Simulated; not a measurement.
# C₂H₆ClGaO: Born-Oppenheimer dynamics

Aim: follow C₂H₆ClGaO for 20 steps with a Nosé-Hoover thermostat (1000 K) and see how far bonds stretch and how energy moves between motion and potential.

Computed with an electronic-structure code, Gaussian basis. Level: revPBE/6-31G*.

## (1) The relaxed structure

The geometry comes from an earlier relaxation with PBE0-D4/def2-TZVP; it is a stationary point, not always the lowest conformer.

SMILES `C[O][Ga]([CH3])[Cl]`, 11 atoms, charge 0, spin multiplicity 1.

Atoms are counted from 1 here; the program's logs count them from 0.

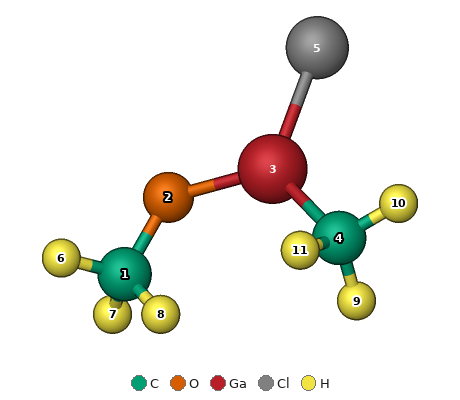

The structure; carbon teal, oxygen orange, gallium red, chlorine grey, hydrogen yellow; atoms are numbered from 1 in the order of the file.

As a file:

```mol
C2H6ClGaO
  3D, bonds by distance, orders not assigned

 11 10  0  0  0  0  0  0  0  0999 V2000
   -1.4850   -0.3770   -1.1754 C   0  0
   -1.5212   -0.0286    0.1845 O   0  0
   -0.0535    0.2841    1.1346 Ga  0  0
    1.7689    0.1888    0.4505 C   0  0
   -0.5287    0.7892    3.1578 Cl  0  0
   -1.9638   -1.3511   -1.3233 H   0  0
   -2.0365    0.3635   -1.7648 H   0  0
   -0.4677   -0.4396   -1.5866 H   0  0
    1.9175    0.9450   -0.3228 H   0  0
    2.4797    0.3603    1.2579 H   0  0
    1.9555   -0.7914    0.0081 H   0  0
  1  2  8  0
  2  3  8  0
  3  4  8  0
  3  5  8  0
  1  6  8  0
  1  7  8  0
  1  8  8  0
  4  9  8  0
  4 10  8  0
  4 11  8  0
M  END
```

## (2) The run

Input file in.yaml:

```yaml
crystal:
  periodic: [false, false, false]
  atoms:
    - {symbol: C, position_ang: [-1.485007, -0.377025, -1.175353]}
    - {symbol: O, position_ang: [-1.521239, -0.028600, 0.184545]}
    - {symbol: Ga, position_ang: [-0.053490, 0.284072, 1.134593]}
    - {symbol: C, position_ang: [1.768872, 0.188750, 0.450492]}
    - {symbol: Cl, position_ang: [-0.528728, 0.789184, 3.157798]}
    - {symbol: H, position_ang: [-1.963758, -1.351078, -1.323301]}
    - {symbol: H, position_ang: [-2.036483, 0.363497, -1.764763]}
    - {symbol: H, position_ang: [-0.467682, -0.439583, -1.586570]}
    - {symbol: H, position_ang: [1.917452, 0.944964, -0.322756]}
    - {symbol: H, position_ang: [2.479729, 0.360251, 1.257884]}
    - {symbol: H, position_ang: [1.955535, -0.791431, 0.008132]}
basis:
  gaussian: {orbitals: "6-31G*"}
hamiltonian: {xc: {name: revPBE}}
md: {timestep: 0.5 fs, n_steps: 20, ensemble: nvt_nose_hoover, temperature: 1000, initial_velocities: maxwell_boltzmann, seed: 749}
```

The run is started by

```sh
> dft run in.yaml --threads 4 --pin off --events-out ev --progress --plain --max-ram 10444MiB
```

Output (excerpt; [...] marks lines left out):

```text
Functional definition: revPBE
  name "revPBE"
  cite "Zhang & Yang, Phys. Rev. Lett. 80, 890 (1998) doi:10.1103/PhysRevLett.80.890"
  cite "Perdew, Burke & Ernzerhof, Phys. Rev. Lett. 77, 3865 (1996) doi:10.1103/PhysRevLett.77.3865"
[...]
1356 factors; their error is unknown
[...]
mean field -69106.24211991 eV, -2539.6075560135 hartree, gradient 5.4e-5 eV, S^2 0.000000; 0 other end points of the search recorded, 0 dependent functions left out
[...]
reference -69106.24217707 eV, -2539.6075581138 hartree; 37, 37 occupied and 74, 74 virtual orbitals, 1356 factors
md step     0: t =     0.00 fs  T =  1000.0 K  F+E_penalty+E_count = -69106.24211991 eV  E_kin = 1.163340 eV  conserved = -69105.07877992 eV  (27 SCF iters)
[...]
md step     5: t =     2.50 fs  T =   743.7 K  F+E_penalty+E_count = -69105.93892040 eV  E_kin = 0.865139 eV  conserved = -69105.07382201 eV  (32 SCF iters)
[...]
md step    10: t =     5.00 fs  T =   751.2 K  F+E_penalty+E_count = -69105.94991750 eV  E_kin = 0.873947 eV  conserved = -69105.07628009 eV  (30 SCF iters)
[...]
md step    15: t =     7.50 fs  T =   694.7 K  F+E_penalty+E_count = -69105.88278096 eV  E_kin = 0.808161 eV  conserved = -69105.07546599 eV  (30 SCF iters)
[...]
md step    19: t =     9.50 fs  T =   755.0 K  F+E_penalty+E_count = -69105.95138402 eV  E_kin = 0.878353 eV  conserved = -69105.07451568 eV  (31 SCF iters)
[...]
md step    20: t =    10.00 fs  T =   813.9 K  F+E_penalty+E_count = -69106.02075033 eV  E_kin = 0.946805 eV  conserved = -69105.07563888 eV  (29 SCF iters)
Total energy: -69106.02080760 eV, -2539.5994229358 hartree
Atom 0 at    -1.602356    -0.316254    -1.211284 Å, force     3.317907     2.139528     0.898750 eV/Å
Atom 1 at    -1.489317    -0.158327     0.222768 Å, force    -1.370380    -0.370930    -0.530940 eV/Å
Atom 2 at    -0.013802     0.287820     1.139537 Å, force     0.451055    -0.155596    -0.164084 eV/Å
Atom 3 at     1.827584     0.163298     0.381512 Å, force     0.768017     0.383411     0.996580 eV/Å
Atom 4 at    -0.600739     0.816526     3.177794 Å, force     0.138910    -0.003616    -0.084446 eV/Å
Atom 5 at    -2.196408    -1.089245    -1.558549 Å, force    -1.764463    -2.262492    -0.069953 eV/Å
Atom 6 at    -1.982741     0.604496    -1.675755 Å, force    -0.008700     0.312382    -0.005066 eV/Å
Atom 7 at    -0.564435    -0.515666    -1.600593 Å, force    -0.545393     0.172580    -0.316657 eV/Å
Atom 8 at     2.001173     0.980058    -0.325127 Å, force    -0.134608     0.335427    -0.220661 eV/Å
Atom 9 at     2.607361     0.294206     1.198127 Å, force    -0.751651    -0.317920    -0.652716 eV/Å
Atom 10 at     1.999231    -0.769848    -0.171236 Å, force    -0.100693    -0.232775     0.149192 eV/Å
Dipole moment:     0.467282    -0.068813    -0.653414 e Å
```

It took 11 s on 4 threads of AMD EPYC 9R45, shared host.

## (3) Frames and traces

Every 1 steps, with energies from the start:

| time (fs) | T (K) | potential (meV) | conserved (meV) | C1–H6 (Å) |
| --- | --- | --- | --- | --- |
| 0.0 | 1000 | 0.0 | 0.00 | 1.095 |
| 0.5 | 978 | 26.5 | 0.39 | 1.119 |
| 1.0 | 922 | 92.0 | 1.67 | 1.142 |
| 1.5 | 852 | 176.1 | 3.33 | 1.164 |
| 2.0 | 786 | 253.2 | 4.62 | 1.182 |
| 2.5 | 744 | 303.2 | 4.96 | 1.197 |
| 3.0 | 728 | 320.9 | 4.35 | 1.207 |
| 3.5 | 732 | 315.2 | 3.38 | 1.212 |
| 4.0 | 743 | 301.4 | 2.63 | 1.212 |
| 4.5 | 751 | 292.0 | 2.37 | 1.207 |
| 5.0 | 751 | 292.2 | 2.50 | 1.196 |
| 5.5 | 744 | 301.2 | 2.78 | 1.180 |
| 6.0 | 732 | 315.4 | 3.02 | 1.161 |
| 6.5 | 719 | 331.1 | 3.13 | 1.138 |
| 7.0 | 706 | 346.3 | 3.18 | 1.114 |
| 7.5 | 695 | 359.3 | 3.31 | 1.089 |
| 8.0 | 688 | 367.2 | 3.67 | 1.067 |
| 8.5 | 692 | 363.4 | 4.20 | 1.049 |
| 9.0 | 713 | 339.7 | 4.56 | 1.036 |
| 9.5 | 755 | 290.7 | 4.26 | 1.032 |
| 10.0 | 814 | 221.4 | 3.14 | 1.035 |

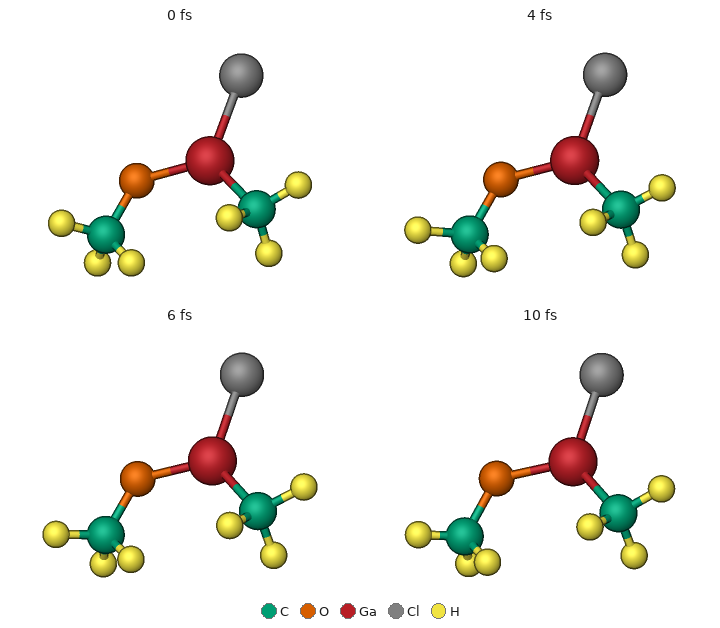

Four frames; sticks are those of the first frame.

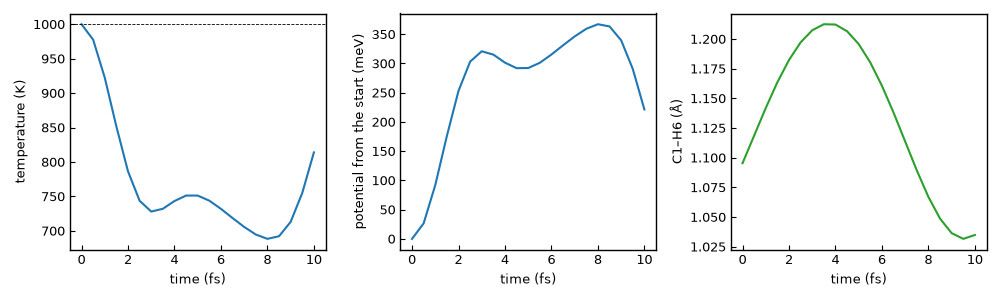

Temperature (the set value dashed), potential energy and the bond that swings most.

Positions (Å) and forces (eV/Å) at 10.0 fs:

```xyz
11

C    -1.602   -0.316   -1.211    3.318    2.140    0.899
O    -1.489   -0.158    0.223   -1.370   -0.371   -0.531
Ga   -0.014    0.288    1.140    0.451   -0.156   -0.164
C     1.828    0.163    0.382    0.768    0.383    0.997
Cl   -0.601    0.817    3.178    0.139   -0.004   -0.084
H    -2.196   -1.089   -1.559   -1.764   -2.262   -0.070
H    -1.983    0.604   -1.676   -0.009    0.312   -0.005
H    -0.564   -0.516   -1.601   -0.545    0.173   -0.317
H     2.001    0.980   -0.325   -0.135    0.335   -0.221
H     2.607    0.294    1.198   -0.752   -0.318   -0.653
H     1.999   -0.770   -0.171   -0.101   -0.233    0.149
```

## (4) Outcome

```
                              quantity                          value
                                length             20 steps of 0.5 fs
     temperature, first and last frame                    1000, 814 K
              temperature, second half  mean 728 K, from 688 to 814 K
                swing of the potential                        367 meV
largest change of the conserved energy                       4.96 meV
                        range of C1–H6               1.032 to 1.212 Å
```

**Reading.** From 1000 K at the start the temperature swings between 688 and 1000 K: with 11 atoms there is no steady value. The conserved energy moves by 4.96 meV, 1.4 % of the potential's swing, so the step is short enough for this stretch. C1–H6 swings most, by 0.18 Å; no bond breaks. A run of 10 fs gives no averages.
